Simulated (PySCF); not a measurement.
# triplet C2H4: levels of theory compared

We compute a comparison of 6 runs (UHF/STO-3G, UHF/3-21G, UBLYP/def2-TZVP, UM06-2X/def2-TZVP, UPBE0/def2-TZVP, UCCSD(T)/def2-TZVP) of triplet C2H4. Input form: a Python script.

The results are computed with PySCF 2.14.0.

4 further runs of the same task are left out: 4 set aside as unsound or not needed.

**Experimental background.**

Ethylene is a planar molecule of D₂h symmetry, its two CH₂ groups joined by a σ and a π bond, and the spin–spin couplings map this framework. They were measured by ¹³C NMR on gaseous, doubly enriched ¹³C₂H₄ at room temperature and extrapolated to zero density. The one-bond couplings are ¹J(C,C) = 67.92 ± 0.02 Hz and ¹J(C,H) = 156.03 ± 0.02 Hz, and ²J(C,H) is −2.55 Hz [1]. Between protons the coupling is 2.53 Hz within a CH₂ group, 11.81 Hz cis and 19.18 Hz trans across the double bond, each ± 0.02 Hz [1]. The absolute shieldings of the isolated molecule, referenced to external liquid TMS, are 64.367 ± 0.003 ppm for ¹³C and 25.462 ± 0.002 ppm for ¹H [1].

The molecular symmetry divides the vibrations into infrared-active and infrared-inactive sets. Gas-phase fundamentals quoted from earlier work include the active modes ν₇ (CH₂ wag) at 949.3, ν₁₂ (CH₂ scissoring) at 1443.5, ν₁₁ (CH stretch) at 2988.7 and ν₉ (CH stretch) at 3105.5 cm⁻¹, and the inactive ν₈ at 943 and ν₃ (scissoring) at 1342 cm⁻¹ [4]. Anharmonicity is decisive for the CH stretches, whose harmonic wavenumbers lie higher by roughly 150 cm⁻¹.

Condensed surroundings move these bands unevenly. For ethylene held in a type I clathrate hydrate at 6 K, tentative assignments put ν₇ at 949.54, a component of ν₁₂ at 1434.79, ν₁₁ at 2974.33 and ν₉ at 3090.16 cm⁻¹ [4]. The wag is thus almost unmoved, while the CH stretches fall by 14–15 cm⁻¹. Bands tentatively given to ν₈ (937.25), ν₄ (1023.79), ν₆ (1222.66) and ν₃ (1338.13 cm⁻¹) also appear there [4], presumably because the water cage lowers the symmetry. Ethylene formed by adding hydrogen atoms to C₂H₂ ice at 10 K shows ν₇ at 956 and ν₁₂ at 1437 cm⁻¹ in reflection–absorption spectra [3]; the wag is here about 7 cm⁻¹ above its gas value.

Ethylene gas flowing in argon over activated carbon gave bands at 950, 1420, 2970 and 3129 cm⁻¹ [5]. The first agrees with ν₇. The others lie 19–24 cm⁻¹ from the nearest infrared-active gas-phase fundamentals listed here, possibly because they mark maxima of rotational envelopes, and are doubtful as band origins.

The π electrons give rise to the first strong absorption in the vacuum ultraviolet. At 1 mbar, ethylene gas shows a doublet with peaks at 172.8 and 174.1 nm [6], or 7.1–7.2 eV. The peaks stand on a continuum, and added argon shifts them to the red [6]. They fall where the π→3s Rydberg transition is known to begin, overlapping the broad π→π* band, so neither is a vertical π→π* energy.

Although it has no dipole moment, the neutral molecule binds a positron: resonant annihilation in low-pressure gas gives a binding energy of 20 ± 10 meV, the wide error bar reflecting additional uncertainties in the measurement [2].

Sources

[1] "Gas-Phase Studies of NMR Shielding and Indirect Spin–Spin Coupling in 13C-Enriched Ethane and Ethylene" (2024, doi:10.3390/molecules29184460)
[2] "Effect of chlorination on positron binding to hydrocarbons: experiment and theory" (2021, arXiv:2104.05338)
[3] "Formation of complex molecules in translucent clouds: Acetaldehyde, vinyl alcohol, ketene, and ethanol via nonenergetic processing of C2H2 ice" (2020, arXiv:2002.06971)
[4] "Infrared spectroscopy of clathrate hydrates for planetary science: the ethylene case" (2021, arXiv:2104.07107)
[5] "Ethylene Elimination Using Activated Carbons Obtained from Baru (Dipteryx alata vog.) Waste and Impregnated with Copper Oxide" (2024, doi:10.3390/molecules29122717)
[6] "Absorption spectroscopy of xenon and ethylene-noble gas mixtures at high pressure: Towards Bose-Einstein condensation of vacuum ultraviolet photons" (2016, arXiv:1608.00502)

This is context; the session makes no direct comparison.

## (1) The system as given

C2H4 has 6 atoms, charge 0, and is taken as a triplet. SMILES of the parent species: `C=C`. The coordinates come from a GFN2-xTB relaxation. That shape belongs to the parent species and isn't relaxed for this state.

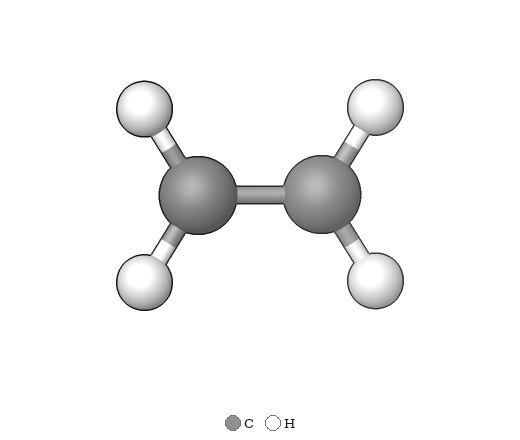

The structure, seen from a chosen angle (carbon grey, hydrogen white).

## (2) The energy at UHF/STO-3G (run 1)

The input, input.py:

```python
from pyscf import gto, scf

mol = gto.M(
    atom='''
C     -0.086880    -0.636790    -0.142220
C      0.086650     0.636720     0.142160
H      0.031180    -1.409010     0.600400
H     -0.356240    -0.969850    -1.131230
H     -0.029250     1.409080    -0.600620
H      0.354540     0.969850     1.131520
''',
    max_memory=1860,
    verbose=3,
    spin=2,
    basis='sto-3g',
)

hf = scf.UHF(mol)
hf.conv_tol = 1e-10
hf.kernel()
if not hf.converged:
    hf = hf.newton().run(hf.mo_coeff, hf.mo_occ)

e_final = hf.e_tot
print(f'total energy: {e_final:.8f} hartree')
```

Started as:

```console
$ OMP_NUM_THREADS=1 python input.py
```

Output:

```text
WARN: HOMO 0.193968869486682 >= LUMO -0.211877030472477

converged SCF energy = -76.9358494575061  <S^2> = 2.0208059  2S+1 = 3.0138387
total energy: -76.93584946 hartree
```

Wall time 0.5 s (1 thread of Arm Neoverse V2, shared host); peak memory 0.099 GiB.

## (3) A single-point energy at UHF/3-21G (run 2)

The input, input.py:

```python
from pyscf import gto

mol = gto.Mole()
mol.atom = '''
C       -0.086880      -0.636790      -0.142220
C        0.086650       0.636720       0.142160
H        0.031180      -1.409010       0.600400
H       -0.356240      -0.969850      -1.131230
H       -0.029250       1.409080      -0.600620
H        0.354540       0.969850       1.131520
'''
mol.max_memory = 1860
mol.charge = 0
mol.spin = 2
mol.verbose = 3
mol.basis = '3-21g'
mol.build()

hf = mol.UHF()
hf.conv_tol = 1e-10
hf.kernel()
if not hf.converged:
    hf = hf.newton().run(hf.mo_coeff, hf.mo_occ)

e_final = hf.e_tot
print(f'total energy: {e_final:.8f} hartree')
```

Started as:

```console
$ OMP_NUM_THREADS=1 python input.py
```

Output:

```text
WARN: HOMO 0.0656627712381175 >= LUMO -0.286667893161195

converged SCF energy = -77.4662691416387  <S^2> = 2.0188489  2S+1 = 3.0125397
total energy: -77.46626914 hartree
```

Run time: 0.62 s. Hardware: 1 thread of Arm Neoverse V2, shared host; peak memory 0.12 GiB.

Runs 3 to 5 aren't shown in full; the table further down has their settings and results.

## (4) The energy at UCCSD(T)/def2-TZVP (run 6)

The input, mol.xyz:

```xyz
6
C2H4
C     -0.086880    -0.636790    -0.142220
C      0.086650     0.636720     0.142160
H      0.031180    -1.409010     0.600400
H     -0.356240    -0.969850    -1.131230
H     -0.029250     1.409080    -0.600620
H      0.354540     0.969850     1.131520
```

The input, job.py:

```python
from pyscf import gto, scf, cc

mol = gto.M(
    atom='mol.xyz',
    basis='def2-tzvp',
    spin=2,
    max_memory=1860,
    charge=0,
    verbose=4,
)

myscf = scf.UHF(mol)
myscf.conv_tol = 1e-10
myscf.kernel()
if not myscf.converged:
    myscf = myscf.newton().run(myscf.mo_coeff, myscf.mo_occ)

mycc = cc.CCSD(myscf, frozen=2)
mycc.kernel()
e_t = mycc.ccsd_t()
e_tot = mycc.e_tot + e_t
print('E = %.10f Eh' % e_tot)
```

Started as:

```console
$ OMP_NUM_THREADS=1 python job.py
```

Output:

```text
PySCF version 2.14.0

[... 41 lines left out ...]
WARN: HOMO 0.0429381907695721 >= LUMO -0.293142170497696
[... 46 lines left out ...]
converged SCF energy = -77.9356941620337  <S^2> = 2.0198045  2S+1 = 3.0131741
[... 12 lines left out ...]
Init t2, MP2 energy = -0.276778640685078
[... 15 lines left out ...]
UCCSD converged
[... 2 lines left out ...]
E = -78.2553074851 Eh
```

It took 60 s on 1 thread of Arm Neoverse V2, shared host; peak memory 2.3 GiB.

## (5) Overview of the runs

| run | level | integration grid | frozen core orbitals | energy (Eh) | dipole moment (D) of the reference | HOMO energy (eV) | LUMO energy (eV) | wall time |
| --- | --- | --- | --- | --- | --- | --- | --- | --- |
| 1 | UHF/STO-3G | – | – | -76.935849 | 0.00 | -5.34 | 5.02 | 0.5 s |
| 2 | UHF/3-21G | – | – | -77.466269 | 0.00 | -6.54 | 1.60 | 0.62 s |
| 3 | UBLYP/def2-TZVP | 5 | – | -78.401179 | 0.00 | -2.05 | – | 14 s |
| 4 | UM06-2X/def2-TZVP | 5 | – | -78.399089 | 0.00 | -4.36 | -3.51 | 39 s |
| 5 | UPBE0/def2-TZVP | 5 | – | -78.349226 | 0.00 | -3.47 | – | 14 s |
| 6 | UCCSD(T)/def2-TZVP | – | 2 | -78.255307 | 0.00 | -6.55 | 0.95 | 60 s |

## (6) Results

| quantity | value |
| --- | --- |
| run 6: total energy | -78.25531 Eh |
| run 6: dipole moment (Hartree–Fock density) | 0.00 D |
| run 6: HOMO energy (Hartree–Fock orbitals) (highest over α and β) | -6.55 eV |
| run 6: LUMO energy (Hartree–Fock orbitals) (lowest over α and β) | 0.95 eV |
| run 6: correlation energy (2 core orbitals frozen) | -319.6 mEh |
| run 6: (T) correction | -9.00 mEh |
| run 6: ⟨S²⟩ of the reference determinant | 2.020 |
| run 6: T1 diagnostic | 0.009 |

In words: Totals of different functionals can't be ranked against each other. In run 1 the basis is minimal, so the values are rough. All runs together took 2.1 min, the longest 60 s.
